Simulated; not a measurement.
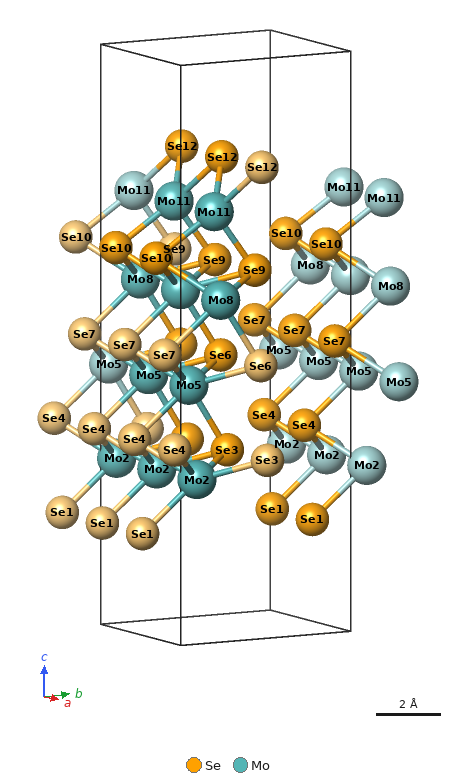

**Figure 1.** The structure (ball-and-stick view of the 2 × 1 repeat of the cell, with the vacuum cut short, seen slightly off an axis; neighbours outside the cell are drawn fainter; atoms are numbered from 1 in the order of the input). An atom can appear more than once, as a periodic image.

Single-point calculation of MoSe2 (part 1 of 4)

MoSe2 (slab, 12 atoms in the cell), computed with DFT PBE, scalar-relativistic, plane waves, PAW, spin-polarised.

The structure derives from an entry of the Crystallography Open Database. It belongs to a series of runs on one base structure; here: clean surface. Figures and captions count atoms from 1; the log counts them from 0 in places.

Log
```
Warning: the atoms were moved onto the symmetric positions of the space group found under crystal.symmetry.tolerance 1.0e-5 (fractional; no operation is sought that the atoms, as they stand in a round, miss by more than twice it, and no atom is moved by as much as it), and the run uses the moved positions. Before a round's move an operation carried an atom to 4.44e-5 Å from where it should land, the largest such distance. Atom 8 (counting from 0) moved farthest, by 2.56e-5 Å; the longest move in fractions of the cell, of whichever atom, is 0.77 of the tolerance, in 1 round. To run the atoms as typed, lower crystal.symmetry.tolerance until the operations that they miss are no longer found, or set crystal.symmetry.detect: false (a key that needs symmetry detection or time reversal refuses this as the deck is read). The positions used, in the order of the run's atom list: position: [0.8993397300499999, 0.7986794601, 0.3245342985]; position: [0.04236247999999998, 0.08472496, 0.3779627713]; position: [0.6752962700499999, 0.3505925401, 0.4008476142]; position: [0.4310748849999999, 0.86214977, 0.416073661]; position: [0.5740976350499999, 0.1481952701, 0.4695021337]; position: [0.2107609207499999, 0.4215218415, 0.4928786399]; position: [0.9582954347499999, 0.9165908695, 0.5083394839]; position: [0.1049950625499999, 0.2099901251, 0.5624828732]; position: [0.7479737156999999, 0.4959474314, 0.5855763732]; position: [0.4876686190499999, 0.9753372381, 0.6027263483]; position: [0.6407552308999999, 0.2815104618, 0.6480766126]; position: [0.21355331574999997, 0.4271066315, 0.6981580912]; The lattice was moved too: crystal.lattice keeps the space group found at crystal.symmetry.tolerance 1.0e-5 only nearly: the operation that it misses by the most changes a squared length by the fraction 1.53e-9. The run uses the lattice that is a stretch of the typed one, with no rotation, onto the one that keeps every operation to a double's rounding (on a very oblique basis the stretch itself rounds by more); the deck's lattice vector that moved farthest moved by 2.58e-9 Å. To run the lattice as typed, set crystal.symmetry.tolerance under 1.53e-9, the least fraction by which an operation that the lattice misses changes a squared length (the same key also sets how far an atom may lie from its image, so lowering it can lose operations that the atoms keep only within it), or set crystal.symmetry.detect: false, as for the atoms. crystal.lattice made exact, in Å and degrees: [[3.29200189, 1.2596657041294777e-9, 0.0], [-1.6460009475, 6.533483169370167, 0.0], [0.0, 0.0, 30.8133841167]]. Pasted over the deck's crystal.lattice, beside positions in fractional coordinates, it runs the same cell (given as lengths and angles, that cell in the form's own orientation, a rigid turn of the misfit's size from the one run here, for which a checkpoint.post_process_only pass over this run's state can be refused: where this run relaxes nothing, give such a pass this deck's own crystal.lattice, as typed; behind a relaxation, as crystal.lattice, the state's own cell, identity.cell in its checkpoint.json), and a matrix so pasted ends this notice, except on a very skew basis of the lattice, where the rounding of the pasted numbers themselves can read as a misfit: the cell is then moved again, and that move is told again. The lattice as run is in this notice's lattice.as_run_ang field (Run.prep()["deck_notices"] in Python, the deck_notice line of an events file, deck_notices of dft run --dry-run=json, or deck_notices in record.json in the deck's checkpoint.write directory).
Warning: crystal.symmetry: narrowed to the stabiliser of the k-point mesh — unitary ops 2 → 1; excluded 1 operation that carries a point of the 18×9×1 mesh (shift [0, 0, 0]) off the mesh (the run samples exactly the mesh kpoints.mp_grid names, as under crystal.symmetry.detect: false, and its converged state has the mesh's symmetry, not the crystal's; ε∞, the Born charges and the force constants of a linear response (`dielectric:` by the response, `phonons.method: dfpt`) are averaged over those of the crystal's operations that the state keeps within a tolerance, where `mesh_tensors`, `unaveraged_element` or `gamma_mean_max_change_ev_ang2` stands beside them; a row that `dielectric.field_direction` solves alone is averaged likewise, with nothing beside; a Γ-centred mesh of equal divisions is mapped onto itself by every operation and keeps the whole group, as does a half-shifted one under kpoints.further_shifts: images)
Warning: checkpoint.read: the run can stay near the saved state's solution: 5 site(s) moved relative to the saved geometry (max |Δs| = 7.774e-6 fractional); the SCF starts from the saved state under `checkpoint.density_extrapolation: transplant`, in force with no word given. A run without `checkpoint.read` takes nothing of the state. A lower free energy from it at the same positions (and U, V and field ramp, if any), with starting moments typed, shows a solution that this start missed, and an equal or higher one rules none out (checkpoint.read, Limitations, in the input reference)
Warning: checkpoint.read: spin seed differs: saved 316a24b54644…, current ac4821565c01…; the loaded state replaces the seed-built initial guess (but the starting_ns of a DFT+U solve that opens without the state's occupation matrices), so the run may converge into the producing seed's basin, or, where the symmetry group that follows from this deck's starting moments and starting_ns does not hold the saved magnetisation, lose that magnetisation at its first build. Where atoms have moved since the state was saved, this difference can also decide whether moments are moved with them. A self-consistent run of this deck without the state starts from its starting moments and, under a DFT+U term, its starting_ns
Engine: dft, aarch64-unknown-linux-gnu
Pseudopotentials: kind: paw
Pseudopotential: Se, paw, valence charge 16, recommended cutoff 420 eV (normal), Se.paw
Pseudopotential: Mo, paw, valence charge 14, recommended cutoff 420 eV (normal), Mo.paw
Functional definition: PBE
  parameter kappa = 0.804
  parameter beta = 0.06672455060314922
  exchange = pbe_x(kappa = kappa, mu = beta*pi^2/3)
  correlation = pbe_c(beta = beta)
Crystal: 12 atoms, lattice volume = 662.742 Å³
Basis set: ecut = 420 eV, 13023 PW (Γ), exchange–correlation on 48×96×432 points (8 copies of the dense FFT grid, shifted against one another)
Bands: 111, of which v1, the nominal top of the filled ones, is band 92 counted from 1 (91 counted from 0)
Symmetry: 1 space group operations
k-points: 82 of 162 (time reversal used)
Non-local potential: Se, projectors of the file, l = 0: 2, l = 1: 2, l = 2: 3, l = 3: 1
Non-local potential: Mo, projectors of the file, l = 0: 3, l = 1: 2, l = 2: 2, l = 3: 1
PAW form: soft (Blöchl's): semilocal exchange-correlation on the pseudo side does not see the compensation charge
PAW one-centre angular grid: Se, 590 points (default); XC on 64 Gauss nodes
PAW one-centre angular grid: Mo, 590 points (default); XC on 64 Gauss nodes
Initial density: read from a saved state, or passed on in memory by an earlier SCF of this step, an earlier step, the calling program or the single point that the run made first, carried with its atoms to this geometry
Starting moments: Σ|m| = 0.2 μB on 1 of 12 sites; this step starts from the density that it was given
Initial wavefunctions: pseudopotential atomic-orbital guess
Functional: x = pbe(κ = 0.804, μ = 0.2195149727645171), c = pbe(β = 0.06672455060314922)
iter 1 solved again at ethr=1.13e-4 eV; its pass at ethr=3.10e-3 eV (dr2=2.07e-1 eV) is discarded
```

Cost: a run of the calculation behind this (12 atoms in its input) took 31 min of wall time on 4 threads of Arm Neoverse V1, with a peak memory of 6.9 GiB. The host was shared, and the program was a development build.
